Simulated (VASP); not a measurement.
# Run report: GaN, Born-charge calculation (part 1 of 2)

System: GaN (P6₃mc, 4 atoms in the cell).
Method: Kohn-Sham DFT of a periodic cell, LDA, VASP PAW LDA potentials, recommended, no spin polarisation (VASP 6.6.1).

The structure derives from an entry of the Crystallography Open Database.

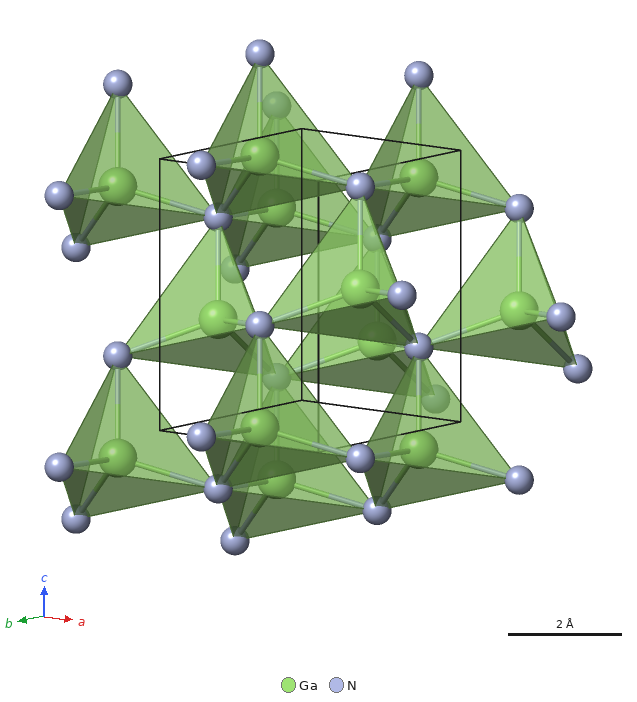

Fig. 1: The input geometry (polyhedral view of the cell of the calculation, repeated 2 × 2 × 1, seen at an oblique angle; polyhedra are completed across the faces of the cell).

INCAR
```
ALGO = Normal
EDIFF = 1E-8
ENCUT = 350
IBRION = 8
ISIF = 2
ISMEAR = 0
KPAR = 4
LASPH = T
LCHARG = F
LEPSILON = T
LREAL = F
LWAVE = F
NELM = 80
NSW = 1
PREC = Accurate
SIGMA = 0.02
```

KPOINTS
```
k-points
0
Gamma
  6 6 4
```

POSCAR
```
GaN                                     
1.0
    3.1143915882     -0.0000000000      0.0000000000
   -1.5571957941      2.6971422290     -0.0000000000
    0.0000000000      0.0000000000      5.0756551163
  Ga              N             
     2     2
Direct
     0.3333333300000021    0.6666666699999979    0.9993230340820791
     0.6666666699999979    0.3333333300000021    0.4993230340820791
     0.3333333300000021    0.6666666699999979    0.3756769659179209
     0.6666666699999979    0.3333333300000021    0.8756769659179209
```

Launched with:
```bash
cat potpaw_LDA.64/Ga_d/POTCAR potpaw_LDA.64/N/POTCAR > POTCAR
mpirun -np 4 vasp_std > vasp.out
```

OSZICAR
```
N       E                     dE             d eps       ncg     rms          rms(c)
DAV:   1     0.227690858493E+03    0.22769E+03   -0.14841E+04   970   0.246E+03
DAV:   2    -0.597544470224E+01   -0.23367E+03   -0.22689E+03  1038   0.448E+02
DAV:   3    -0.311195456338E+02   -0.25144E+02   -0.25016E+02  1020   0.134E+02
DAV:   4    -0.319867871758E+02   -0.86724E+00   -0.86448E+00  1326   0.253E+01
DAV:   5    -0.319985624206E+02   -0.11775E-01   -0.11771E-01  1002   0.271E+00    0.108E+01
DAV:   6    -0.278719385795E+02    0.41266E+01   -0.14483E+01  1682   0.594E+01    0.347E+00
DAV:   7    -0.279090970655E+02   -0.37158E-01   -0.15997E+00   978   0.914E+00    0.281E+00
DAV:   8    -0.278701893835E+02    0.38908E-01   -0.30671E-01  1578   0.821E+00    0.973E-01
DAV:   9    -0.278464112259E+02    0.23778E-01   -0.12140E-01  1630   0.597E+00    0.281E-01
DAV:  10    -0.278474251027E+02   -0.10139E-02   -0.56404E-03  1208   0.876E-01    0.111E-01
[... 203 further cycles ...]
RMM:   5    -0.244907467073E+00   -0.13049E-03    0.10771E-04  1875   0.574E-02    0.743E-03
RMM:   6    -0.244997384688E+00   -0.89918E-04    0.22155E-05  2073   0.201E-02    0.157E-03
RMM:   7    -0.244997948295E+00   -0.56361E-06    0.19728E-06  1789   0.755E-03    0.710E-04
RMM:   8    -0.244996279076E+00    0.16692E-05    0.33145E-06  1996   0.269E-03    0.278E-04
RMM:   9    -0.244997917925E+00   -0.16388E-05   -0.19754E-06  1974   0.100E-03    0.652E-05
RMM:  10    -0.244997218686E+00    0.69924E-06    0.28302E-07  2044   0.379E-04    0.212E-05
RMM:  11    -0.244997404117E+00   -0.18543E-06   -0.24586E-07  2062   0.161E-04    0.697E-06
RMM:  12    -0.244997451155E+00   -0.47038E-07    0.39292E-08  2086   0.557E-05    0.316E-06
RMM:  13    -0.244997436427E+00    0.14728E-07   -0.13767E-08  2057   0.215E-05    0.152E-06
RMM:  14    -0.244997431653E+00    0.47741E-08    0.53469E-08  1979   0.998E-06    0.343E-07
 Linear response finished
```

Parts of OUTCAR
```
EDIFF = 1E-8
   ENCUT = 350
   IBRION = 8
   ISIF = 2
   ISMEAR = 0
   LASPH = T
   LEPSILON = T
   LREAL = F
   NELM = 80
   NSW = 1
   PREC = Accurate

 ion  position               nearest neighbor table
   1  0.333  0.667  0.999-   4 1.90   4 1.90   4 1.90   3 1.91
   2  0.667  0.333  0.499-   3 1.90   3 1.90   3 1.90   4 1.91
   3  0.333  0.667  0.376-   2 1.90   2 1.90   2 1.90   1 1.91
   4  0.667  0.333  0.876-   1 1.90   1 1.90   1 1.90   2 1.91

  LATTYP: Found a hexagonal cell.
 ALAT       =     3.1143915882
 C/A-ratio  =     1.6297421094

  Lattice vectors:

 A1 = (   3.1143915882,   0.0000000000,   0.0000000000)
 A2 = (  -1.5571957941,   2.6971422290,   0.0000000000)
 A3 = (   0.0000000000,   0.0000000000,   5.0756551163)

Analysis of symmetry for initial positions (statically):
=====================================================================
 Subroutine PRICEL returns:
 Original cell was already a primitive cell.

 Routine SETGRP: Setting up the symmetry group for a
 hexagonal supercell.

 Subroutine GETGRP returns: Found 12 space group operations
 (whereof  6 operations were pure point group operations)
 out of a pool of 24 trial point group operations.

The static configuration has the point symmetry C_3v.
 The point group associated with its full space group is C_6v.

Analysis of symmetry for dynamics (positions and initial velocities):
=====================================================================
 Subroutine PRICEL returns:
 Original cell was already a primitive cell.

 Routine SETGRP: Setting up the symmetry group for a
 hexagonal supercell.

 Subroutine GETGRP returns: Found 12 space group operations
 (whereof  6 operations were pure point group operations)
 out of a pool of 24 trial point group operations.

The dynamic configuration has the point symmetry C_3v.
 The point group associated with its full space group is C_6v.

 Subroutine INISYM returns: Found 12 space group operations
 (whereof  6 operations are pure point group operations),
 and found     1 'primitive' translations

----------------------------------------------------------------------------------------

                                     Primitive cell

  volume of cell :      42.6353

  direct lattice vectors                    reciprocal lattice vectors
     3.114391588  0.000000000  0.000000000     0.321090002  0.185381399  0.000000000
    -1.557195794  2.697142229  0.000000000     0.000000000  0.370762798  0.000000000
     0.000000000  0.000000000  5.075655116     0.000000000  0.000000000  0.197018902

  length of vectors
     3.114391588  3.114391585  5.075655116     0.370762798  0.370762798  0.197018902

  position of ions in fractional coordinates (direct lattice)
     0.333333330  0.666666670  0.999323034
     0.666666670  0.333333330  0.499323034
     0.333333330  0.666666670  0.375676966
     0.666666670  0.333333330  0.875676966

  ion indices of the primitive-cell ions
   primitive index   ion index
                 1           1
                 2           2
                 3           3
                 4           4

----------------------------------------------------------------------------------------

 KPOINTS: k-points

Automatic generation of k-mesh.
 Grid dimensions read from file:
 generate k-points for:    6    6    4

 Generating k-lattice:

  Cartesian coordinates                     Fractional coordinates (reciprocal lattice)
     0.053515000  0.030896900  0.000000000     0.166666667  0.000000000  0.000000000
     0.000000000  0.061793800  0.000000000     0.000000000  0.166666667  0.000000000
     0.000000000  0.000000000  0.049254726     0.000000000  0.000000000  0.250000000

  Length of vectors
     0.061793800  0.061793800  0.049254726

  Shift w.r.t. Gamma in fractional coordinates (k-lattice)
     0.000000000  0.000000000  0.000000000

 Subroutine IBZKPT returns following result:
 ===========================================

 Found     21 irreducible k-points:

 Following reciprocal coordinates:
            Coordinates               Weight
  0.000000  0.000000  0.000000      1.000000
  0.166667 -0.000000  0.000000      6.000000
  0.333333  0.000000  0.000000      6.000000
  0.500000  0.000000  0.000000      3.000000
  0.166667  0.166667  0.000000      6.000000
  0.333333  0.166667  0.000000     12.000000
  0.333333  0.333333  0.000000      2.000000
  0.000000  0.000000  0.250000      2.000000
  0.166667 -0.000000  0.250000     12.000000
  0.333333  0.000000  0.250000     12.000000
  0.500000  0.000000  0.250000      6.000000
  0.166667  0.166667  0.250000     12.000000
  0.333333  0.166667  0.250000     24.000000
  0.333333  0.333333  0.250000      4.000000
  0.000000  0.000000  0.500000      1.000000
  0.166667 -0.000000  0.500000      6.000000
  0.333333  0.000000  0.500000      6.000000
  0.500000  0.000000  0.500000      3.000000
  0.166667  0.166667  0.500000      6.000000
  0.333333  0.166667  0.500000     12.000000
  0.333333  0.333333  0.500000      2.000000
   k-points           NKPTS =     21   k-points in BZ     NKDIM =     21   number of bands    NBANDS=     22
   number of dos      NEDOS =    301   number of ions     NIONS =      4
   total plane-waves  NPLWV =  12800
   dimension x,y,z NGX =    20 NGY =   20 NGZ =   32
   dimension x,y,z NGXF=    40 NGYF=   40 NGZF=   64
   ions per type =               2   2
   NGX,Y,Z   is equivalent  to a cutoff of  10.68, 10.68, 10.48 a.u.
   NGXF,Y,Z  is equivalent  to a cutoff of  21.35, 21.35, 20.96 a.u.
 SYSTEM =  unknown system
   PREC   = accura    normal or accurate (medium, high low for compatibility)
   ISTART =      0    job   : 0-new  1-cont  2-samecut
   ICHARG =      2    charge: 1-file 2-atom 10-const
   ISPIN  =      1    spin polarized calculation?
   LNONCOLLINEAR =      F non collinear calculations
   LSORBIT =      F    spin-orbit coupling
   LASPH  =      T    aspherical Exc in radial PAW
   ENCUT  =  350.0 eV  25.72 Ry    5.07 a.u.   4.75  4.75  7.74*2*pi/ulx,y,z
   NELM   =     80;   NELMIN=  2; NELMDL= -5     # of ELM steps
   EDIFF  = 0.1E-07   stopping-criterion for ELM
   LREAL  =      F    real-space projection
   EDIFFG = 0.1E-06   stopping-criterion for IOM
   NSW    =      1    number of steps for IOM
   IBRION =      8    ionic relax: 0-MD 1-quasi-New 2-CG
   NFREE  =      0    steps in history (QN), initial steepest desc. (CG)
   ISIF   =      2    stress and relaxation
   ISYM   =      2    0-nonsym 1-usesym 2-fastsym
   POTIM  = 0.5000    time-step for ionic-motion
   TEBEG  =    0.0;   TEEND  =   0.0 temperature during run
   PSTRESS=    0.0 pullay stress
   NELECT =      36.0000    total number of electrons
   NUPDOWN=      -1.0000    fix difference up-down
   EMIN   =  10.00;   EMAX   =-10.00  energy-range for DOS
   EFERMI =   0.00;   METHOD = LEGACY
   ISMEAR =     0;   SIGMA  =   0.02  broadening in eV -4-tet -1-fermi 0-gaus
   EFERMI_NEDOS =   21; number of points for ismear=-14 and -15
   IALGO  =     38    algorithm
   IMIX   =      4    mixing-type and parameters
     AMIX     =   0.40;   BMIX     =  1.00
     AMIX_MAG =   1.60;   BMIX_MAG =  1.00
  volume/ion in A,a.u.               =      10.66        71.93
  Fermi-wavevector in a.u.,A,eV,Ry     =   1.547341  2.924050 32.575928  2.394263
  Thomas-Fermi vector in A             =   2.652448
   LORBIT       =      0    0 simple, 1 ext, 2 COOP (PROOUT), +10 PAW based schemes
   GGA     = CA    functional components
   LHFCALC =     F    Hartree Fock is set to
   AEXX    =    0.0000 exact exchange contribution
   IVDW    =     0    specifies the selected vdW correction
   LEPSILON=     T    determine dielectric tensor
   LRPA    =     F    only Hartree local field effects (RPA)
 non-spin polarized calculation
 Gauss-broadening in eV      SIGMA  =   0.02
  energy-cutoff  :      350.00
  volume of cell :       42.64
 maximum number of plane-waves:       652
 NGX is ok and might be reduce to    20
   NGX =  9   NGY =  9   NGZ = 15

--------------------------------------- Ionic step        1  -------------------------------------------

 number of electron      35.9999970 magnetization

 E-fermi :   5.9988     XC(G=0): -12.4964     alpha+bet :-14.2637

 val. band max:        5.8641333946   @ k =   0.0000   0.0000   0.0000
 cond. band min:       8.2227781591   @ k =   0.0000   0.0000   0.0000
 fundamental gap:      2.3586447645
 Fermi energy:         5.9987879897

 k-point     1 :       0.0000    0.0000    0.0000
  band No.  band energies     occupation
      1     -10.6366      2.00000
      2      -9.5183      2.00000
      3      -7.7570      2.00000
      4      -7.7382      2.00000
      5      -7.7382      2.00000
      6      -7.6626      2.00000
      7      -7.6626      2.00000
      8      -7.4245      2.00000
      9      -7.4245      2.00000
     10      -7.3040      2.00000
     11      -7.3040      2.00000
     12      -5.9695      2.00000
     13      -1.7508      2.00000
     14       4.7448      2.00000
     15       4.7448      2.00000
     16       5.8165      2.00000
     17       5.8641      2.00000
     18       5.8641      2.00000
     19       8.2228      0.00000
     20      10.4727      0.00000
     21      15.3357      0.00000
     22      15.9747      0.00000

 k-point     2 :       0.1667   -0.0000    0.0000
  band No.  band energies     occupation
      1     -10.3386      2.00000
      2      -9.4422      2.00000
      3      -7.7215      2.00000
      4      -7.6958      2.00000
      5      -7.6608      2.00000
      6      -7.6165      2.00000
      7      -7.5999      2.00000
      8      -7.4525      2.00000
      9      -7.4237      2.00000
     10      -7.3545      2.00000
     11      -7.2972      2.00000
     12      -5.7598      2.00000
     13      -1.3301      2.00000
     14       2.9484      2.00000
     15       4.1602      2.00000
     16       4.1715      2.00000
     17       5.5002      2.00000
     18       5.6023      2.00000
     19       9.6658      0.00000
     20      11.7616      0.00000
     21      14.1726      0.00000
     22      14.9826      0.00000

 k-point     3 :       0.3333    0.0000    0.0000
  band No.  band energies     occupation
      1      -9.7665      2.00000
      2      -9.3383      2.00000
      3      -7.6788      2.00000
      4      -7.6509      2.00000
      5      -7.5605      2.00000
      6      -7.4773      2.00000
      7      -7.4759      2.00000
      8      -7.4385      2.00000
      9      -7.3693      2.00000
     10      -7.2831      2.00000
     11      -7.0585      2.00000
     12      -5.3346      2.00000
     13      -0.4706      2.00000
     14       0.5500      2.00000
     15       1.8053      2.00000
     16       3.2500      2.00000
     17       4.4613      2.00000
     18       5.0523      2.00000
     19      10.9527      0.00000
     20      11.8789      0.00000
     21      12.6302      0.00000
     22      14.6431      0.00000

 k-point     4 :       0.5000    0.0000    0.0000
  band No.  band energies     occupation
      1      -9.5329      2.00000
      2      -9.3107      2.00000
      3      -7.6871      2.00000
      4      -7.6485      2.00000
      5      -7.5327      2.00000
      6      -7.4856      2.00000
      7      -7.4206      2.00000
      8      -7.4085      2.00000
      9      -7.3148      2.00000
     10      -7.2719      2.00000
     11      -6.0906      2.00000
     12      -5.5293      2.00000
     13      -1.0062      2.00000
     14       0.2682      2.00000
     15       1.2844      2.00000
     16       2.8393      2.00000
     17       3.4036      2.00000
     18       4.7595      2.00000
     19      10.9619      0.00000
     20      11.6855      0.00000
     21      12.0107      0.00000
     22      14.9041      0.00000

 k-point     5 :       0.1667    0.1667    0.0000
  band No.  band energies     occupation
      1      -9.9001      2.00000
      2      -9.3586      2.00000
      3      -7.6828      2.00000
      4      -7.6514      2.00000
      5      -7.5722      2.00000
      6      -7.5497      2.00000
      7      -7.4776      2.00000
      8      -7.4057      2.00000
      9      -7.3886      2.00000
     10      -7.3610      2.00000
     11      -7.2135      2.00000
     12      -5.4171      2.00000
     13      -0.6104      2.00000
     14       1.4706      2.00000
     15       2.0367      2.00000
     16       3.2942      2.00000
     17       4.7426      2.00000
     18       4.8649      2.00000
     19      11.1650      0.00000
     20      12.9930      0.00000
     21      13.3150      0.00000
     22      13.6905      0.00000

 [... the levels of 15 k-points are left out ...]

 k-point    21 :       0.3333    0.3333    0.5000
  band No.  band energies     occupation
      1      -9.3065      2.00000
      2      -9.3065      2.00000
      3      -7.5979      2.00000
      4      -7.5979      2.00000
      5      -7.5756      2.00000
      6      -7.5756      2.00000
      7      -7.4030      2.00000
      8      -7.4030      2.00000
      9      -7.3727      2.00000
     10      -7.3727      2.00000
     11      -5.4529      2.00000
     12      -5.4529      2.00000
     13      -0.6933      2.00000
     14      -0.6933      2.00000
     15       1.2471      2.00000
     16       1.2471      2.00000
     17       4.2333      2.00000
     18       4.2333      2.00000
     19      12.5703      0.00000
     20      12.5703      0.00000
     21      13.2257      0.00000
     22      13.2257      0.00000
```

The VASP run behind this (4 atoms in its input) took 1.8 min (wall time) on 4 MPI ranks of Intel Xeon Platinum 8259CL (Skylake/Cascade Lake). The host was shared with other jobs, which can slow a run.
